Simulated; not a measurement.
# Li$_{3}$TaO$_{4}$: single-point calculation

- system: Li$_{3}$TaO$_{4}$ (P1, 16 atoms in the cell)
- method: DFT LDA, scalar-relativistic, plane waves, PAW, no spin polarisation

The structure derives from a Materials Project entry. It belongs to a series of runs on one base structure; here: a zone-boundary wave of random shape, sigma 0.25 A. Figures and captions count atoms from 1; the log counts them from 0 in places.

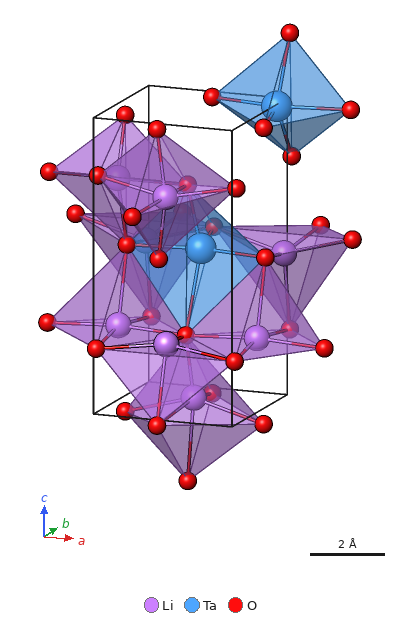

The input geometry (polyhedral view of the cell of the calculation, seen slightly off an axis; polyhedra are completed across the faces of the cell). An atom can appear more than once, as a periodic image.

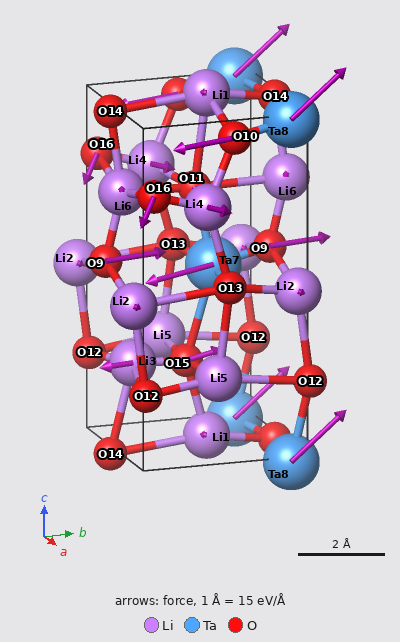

Forces on the atoms as pink arrows (ball-and-stick view of the cell of the calculation, seen slightly off an axis; atoms are numbered from 1 in the order of the input); the smallest are left out. The largest act on Ta8 (27.19 eV/Å); Ta7 (26.00 eV/Å); O10 (23.89 eV/Å); O9 (23.33 eV/Å), among others. The geometry is not a stationary point of this energy.

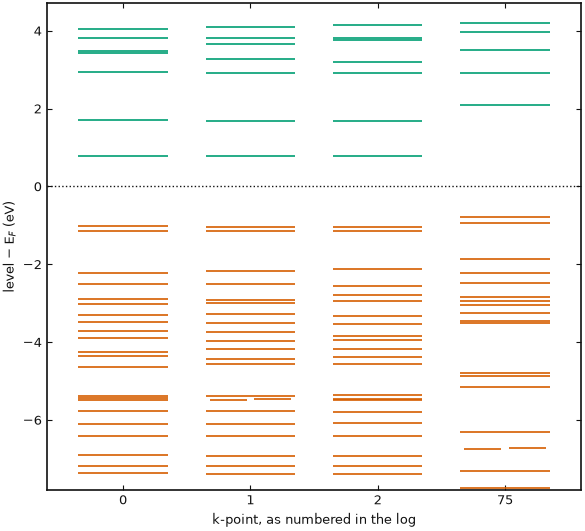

Kohn–Sham levels near the Fermi level (dotted) at the few k-points that the log prints; levels within 0.02 eV of each other stand side by side. Among these points the highest filled and lowest empty levels are 1.57 eV apart; the gap on the full mesh, 1.55 eV, has an edge at a point that isn't printed.

The input that produced these results follows, with the program's output.

### Input
```yaml
crystal:
  lattice:
    - [0.0, -4.0472482262, 0.0]
    - [-4.0472482262, 0.0, 0.0]
    - [0.0, 0.0, -8.2700469994]
  atoms:
    - { symbol: Li, position: [0.500900914, 0.5572336402, 0.0165953573] }
    - { symbol: Li, position: [-0.000900914, -0.0572336402, 0.4834046427] }
    - { symbol: Li, position: [0.480009204, 0.1148307735, 0.2442914688] }
    - { symbol: Li, position: [1.019990796, 0.3851692265, 0.7557085312] }
    - { symbol: Li, position: [-0.003568626, 0.4591833116, 0.2498914115] }
    - { symbol: Li, position: [0.503568626, 1.0408166884, 0.7501085885] }
    - { symbol: Ta, position: [0.5418527232, 0.5843129502, 0.5191184052] }
    - { symbol: Ta, position: [-0.0418527232, -0.0843129502, -0.0191184052] }
    - { symbol: O, position: [0.4925054225, -0.0536694677, 0.5506837592] }
    - { symbol: O, position: [0.0074945775, 0.5536694677, -0.0506837592] }
    - { symbol: O, position: [0.4852068608, 0.4892073672, 0.7420257308] }
    - { symbol: O, position: [0.0147931392, 0.0107926328, 0.220192075] }
    - { symbol: O, position: [0.0354737402, 0.515138568, 0.517102218] }
    - { symbol: O, position: [0.4645262598, -0.015138568, -0.017102218] }
    - { symbol: O, position: [0.4930756294, 0.4367246666, 0.2392964797] }
    - { symbol: O, position: [0.0069243706, 0.0632753334, 0.7984857145] }
basis:
  ecutwfc: 420
kpoints:
  mp_grid: { grid: [6, 6, 4] }
hamiltonian:
  xc: lda
scf:
  occupations: { method: gaussian, width: 0.05 }
output:
  forces: true
  stress: true
  eigenvalues: true
```

Launched with:
```bash
dft run input.yaml --threads 2 --pin off --max-ram 5120MiB --backend cpu --events-out ev --progress --plain --runs-dir out
```

### Output
```
Engine: dft, x86_64-unknown-linux-gnu
Pseudopotentials: kind: paw
Pseudopotential: Li, paw, valence charge 3, recommended cutoff 420 eV (normal), Li.paw
Pseudopotential: Ta, paw, valence charge 13, recommended cutoff 420 eV (normal), Ta.paw
Pseudopotential: O, paw, valence charge 6, recommended cutoff 420 eV (normal), O.paw
Functional definition: SPW92
  exchange = slater_x
  correlation = pw_c
Crystal: 16 atoms, lattice volume = 135.465 Å³
Basis set: ecut = 420 eV, 2683 PW (Γ)
Bands: 62, of which v1, the nominal top of the filled ones, is band 46 counted from 1 (45 counted from 0)
Symmetry: 1 space group operations
Space group: P1 (ITA 1), of the structure as read, at distance tolerance 5.1e-5 Å
k-points: 76 of 144 (time reversal used)
Non-local potential: Li, projectors of the file, l = 0: 3, l = 1: 2, l = 2: 1
Non-local potential: Ta, projectors of the file, l = 0: 3, l = 1: 2, l = 2: 2, l = 3: 1
Non-local potential: O, projectors of the file, l = 0: 2, l = 1: 2, l = 2: 1
PAW form: soft (Blöchl's): semilocal exchange-correlation on the pseudo side does not see the compensation charge
PAW frozen core: Ta, regenerated for the run's functional, and the local potential with it (the file was generated under x = pbe(κ = 0.804, μ = 0.2195149727645171), c = pbe(β = 0.06672455060314922))
PAW frozen core: O, regenerated for the run's functional, and the local potential with it (the file was generated under x = pbe(κ = 0.804, μ = 0.2195149727645171), c = pbe(β = 0.06672455060314922))
PAW one-centre angular grid: Li, 110 points (default); XC on 64 Gauss nodes
PAW one-centre angular grid: Ta, 590 points (default); XC on 64 Gauss nodes
PAW one-centre angular grid: O, 110 points (default); XC on 64 Gauss nodes
Initial density: superposition of atomic densities (neutral atoms: chi_scale 0, normalization atom), corrected by the library's trained network
Initial wavefunctions: pseudopotential atomic-orbital guess
Functional: x = slater, c = lda
SCF iter   1: F=—  HF=-25022.023564 eV  |F-HF|=—  |Δ(HF+E_count)|=         —  Δρ=1.89e-2  dr2=6.25e-1  ethr=1.77e-3  ⟨swp⟩=6.1  Hψ=18672  notcnv=0  defer=177
preconditioner: auto → Resta (q_TF=auto, 2.558 Å⁻¹)  ε∞=4.4  [insulator: Δε(μ)=1.765 eV  Ē_g=13.938 eV  σ=0.050 eV  W_gap=1.00  n_scr=38 (ndim 8)  ℏωp=25.5 eV  f_vac=0.000  D(μ)=0.00/eV (n_scr^D=0)  ε∞_Penn≈4.4]
SCF iter   2: F=—  HF=-25021.873651 eV  |F-HF|=—  |Δ(HF+E_count)|=   1.50e-1  Δρ=8.06e-3  dr2=1.58e-1  ethr=6.79e-4  ⟨swp⟩=2.0  Hψ=5996  notcnv=0  defer=692
SCF iter   3: F=—  HF=-25021.825860 eV  |F-HF|=—  |Δ(HF+E_count)|=   4.78e-2  Δρ=1.71e-3  dr2=1.24e-2  ethr=1.71e-4  ⟨swp⟩=2.1  Hψ=6227  notcnv=0  defer=692
SCF iter   4: F=—  HF=-25021.822387 eV  |F-HF|=—  |Δ(HF+E_count)|=   3.47e-3  Δρ=4.95e-4  dr2=5.26e-4  ethr=1.34e-5  ⟨swp⟩=2.7  Hψ=6769  notcnv=0  defer=149
automatic band count: iteration 4 solves 55 bands in place of 62: the levels show a gap, and the empty bands left out lie too high to hold charge; the band table lists the bands solved (type scf.n_extra_bands for more)
SCF iter   5: F=—  HF=-25021.822234 eV  |F-HF|=—  |Δ(HF+E_count)|=   1.53e-4  Δρ=1.30e-4  dr2=3.08e-5  ethr=5.72e-7  ⟨swp⟩=2.1  Hψ=5875  notcnv=0  defer=75
automatic band count: iteration 5 solves 54 bands in place of 55: the levels show a gap, and the empty bands left out lie too high to hold charge; the band table lists the bands solved (type scf.n_extra_bands for more)
SCF iter   6: F=—  HF=-25021.822227 eV  |F-HF|=—  |Δ(HF+E_count)|=   7.42e-6  Δρ=3.70e-5  dr2=1.71e-6  ethr=3.35e-8  ⟨swp⟩=2.0  Hψ=5673  notcnv=0  defer=75
SCF iter   7: F=—  HF=-25021.822227 eV  |F-HF|=—  |Δ(HF+E_count)|=   4.00e-7  Δρ=9.75e-6  dr2=1.37e-7  ethr=1.86e-9  ⟨swp⟩=2.0  Hψ=6319  notcnv=0  defer=75
SCF iter   8: F=-25021.822227 eV  HF=-25021.822227 eV  |F-HF|=3.47e-9  |Δ(HF+E_count)|=   2.63e-8  Δρ=2.31e-6  dr2=6.31e-9  ethr=1.09e-10  ⟨swp⟩=10.1  Hψ=15446  notcnv=0
SCF 1 converged in 8 iterations: F = -25021.822227 eV  dr2 = 6.31e-9
  greatest PAW one-centre occupation: 1.001 electrons in one spin orbital (limit 2), on the Li atom at site 3 (counted from 0), in its partial waves of l = 0
SCF converged after 8 iterations
Free energy (F): -25021.822227 eV
Harris-Foulkes:  -25021.822227 eV  (|F-HF|=3.47e-9)
Internal energy: -25021.822227 eV  (E = F + TS)
E sigma→0 (E₀):  -25021.822227 eV
Fermi energy:    9.940809 eV
--- Per-component energies (eV) ---
  E_band       = -844.000597
  E_kinetic    = 2322.602409
  E_local      = -5325.221740  (includes V_loc(G=0)·N_el)
  E_nonlocal   = 267.123736
  E_hartree    = 1882.900755
  E_xc         = -1092.380929
  E_vxc        = -1256.172311  (∫ρ·V_xc dr)
  E_paw        = -17602.870185  (= ΣΔE_a)
  E_vpaw       = -618.155676  (= ΣTr[D̂ρ^β])
  E_aug_tail   = 0.021125  (compensation charges beyond the density's cutoff)
  E_ewald      = -5475.290577
  E_core_change = 1.293177  (= ΣΔE_core)
  E_smearing   = -0.000000  (= −TS)
  E_closure    = 0.000000  (closes the sum)
  Σ components = -25021.822227   (vs F -25021.822227, Δ=0.00e0)
--- Forces (eV/Å), atoms counted from 1 ---
  atom   1  Li     2.20018982     1.09525068    -0.25713912
  atom   2  Li    -2.33240431    -1.10760808     0.90255020
  atom   3  Li    12.21640949     0.49809004     0.89694541
  atom   4  Li    -9.01186217    -0.48580700     2.81287465
  atom   5  Li    -0.28394965    -0.23686867     0.06793832
  atom   6  Li     0.01295286     0.35789813    -2.18505493
  atom   7  Ta    25.61728855    -1.04168464     4.29492236
  atom   8  Ta   -21.65867217     3.51282730   -16.06358824
  atom   9  O    -23.23485654     1.94899696    -0.88957477
  atom  10  O     23.72146947    -2.19498770     1.82328246
  atom  11  O     -0.24944637    -1.18566020     1.65055684
  atom  12  O      1.01921399     0.68000772    -1.08212916
  atom  13  O      0.41490896     1.35065467     0.70237579
  atom  14  O     -0.22223545    -1.63630231    -0.45593942
  atom  15  O    -13.31380112    -1.21664803    -3.28541169
  atom  16  O      5.10482341    -0.33815664    11.06740363
  max |Σ_I F_I| component: 2.88e-5 eV/Å
--- Stress (GPa, compression-positive) ---
      135.446576      -4.695295       0.072095
       -4.695295       8.903103      -3.295707
        0.072094      -3.295707      19.542478
  P = ⅓ Tr σ = 54.6307 GPa (546.307 kbar)
--- Band table (eV; the first three rows and the last of 76) ---
  k-point 0: bands = ["-59.8956", "-57.6181", "-35.8836", "-33.9437", "-33.8909", "-33.3907", "-32.9410", "-32.2574", "-28.5330", "-26.4800", "-26.3785", "-26.2689", "-24.9854", "-24.2400", "-10.9658", "-10.1115", "-9.2369", "-8.2167", "-8.0245", "-7.8738", "-6.5450", "-5.9450", "0.9658", "1.1968", "2.5688", "2.7539", "3.0334", "3.5319", "3.8280", "4.1836", "4.4561", "4.4962", "4.5635", "5.3117", "5.5818", "5.6778", "6.0346", "6.2196", "6.4619", "6.6345", "6.9300", "7.0392", "7.4418", "7.7099", "8.7943", "8.9216", "10.7153", "11.6468", "12.8697", "13.3584", "13.4321", "13.7588", "13.9960", "14.6970"]
  k-point 1: bands = ["-59.8956", "-57.6181", "-35.8836", "-33.9437", "-33.8909", "-33.3907", "-32.9410", "-32.2574", "-28.5330", "-26.4800", "-26.3785", "-26.2688", "-24.9853", "-24.2400", "-10.9655", "-10.1114", "-9.2354", "-8.2158", "-8.0310", "-7.8789", "-6.5312", "-5.9477", "0.9659", "1.2024", "2.5554", "2.7566", "3.0245", "3.5288", "3.8428", "4.1684", "4.4643", "4.4831", "4.5672", "5.3668", "5.5049", "5.7564", "5.9717", "6.2098", "6.4206", "6.6579", "6.9543", "7.0319", "7.4296", "7.7756", "8.8022", "8.9034", "10.7229", "11.6344", "12.8556", "13.2159", "13.6031", "13.7591", "14.0408", "14.7144"]
  k-point 2: bands = ["-59.8956", "-57.6181", "-35.8836", "-33.9437", "-33.8909", "-33.3907", "-32.9410", "-32.2574", "-28.5330", "-26.4800", "-26.3785", "-26.2689", "-24.9853", "-24.2399", "-10.9652", "-10.1113", "-9.2339", "-8.2149", "-8.0376", "-7.8836", "-6.5174", "-5.9505", "0.9661", "1.2081", "2.5420", "2.7591", "3.0159", "3.5261", "3.8590", "4.1525", "4.4473", "4.4907", "4.5719", "5.3732", "5.5535", "5.7591", "5.9976", "6.1030", "6.3940", "6.6087", "6.9852", "7.1395", "7.3803", "7.8246", "8.8086", "8.8867", "10.7309", "11.6219", "12.8510", "13.1399", "13.7114", "13.7467", "14.0850", "14.7324"]
  k-point 75: bands = ["-59.8947", "-57.6171", "-35.8833", "-33.9367", "-33.8913", "-33.3955", "-32.9357", "-32.2604", "-28.5884", "-26.5504", "-26.4369", "-26.2671", "-24.9869", "-24.3124", "-10.1752", "-9.3000", "-8.2898", "-8.2152", "-8.0945", "-7.3728", "-6.3896", "-6.3220", "0.3066", "0.9013", "0.9823", "1.5620", "2.0246", "2.1950", "2.6354", "3.1999", "3.2139", "3.6390", "4.7883", "5.0803", "5.1483", "6.4271", "6.4727", "6.6870", "6.9044", "6.9883", "7.0984", "7.4610", "7.7077", "8.0709", "9.0075", "9.1436", "12.0398", "12.8457", "13.4484", "13.9193", "14.1474", "14.9860", "15.2691", "15.8086"]
```

### Results in brief

```csv
quantity,value
outcome,converged
space group (tolerance 0.01 Å),P1 (1)
electrons treated,92
free energy,−25021.8222 eV
Fermi energy,9.941 eV
gap on the k-point mesh,1.55 eV
pressure,54.63 GPa
largest force (length of the vector),27.193 eV/Å
hardware,"2 threads of Intel Xeon @ 2.50GHz (Skylake/Cascade Lake), 32 GiB of memory available, shared host"
wall time,27 s (CPU time 53 s)
peak memory,0.77 GiB
```

Spin–orbit coupling is left out, which matters for Ta.
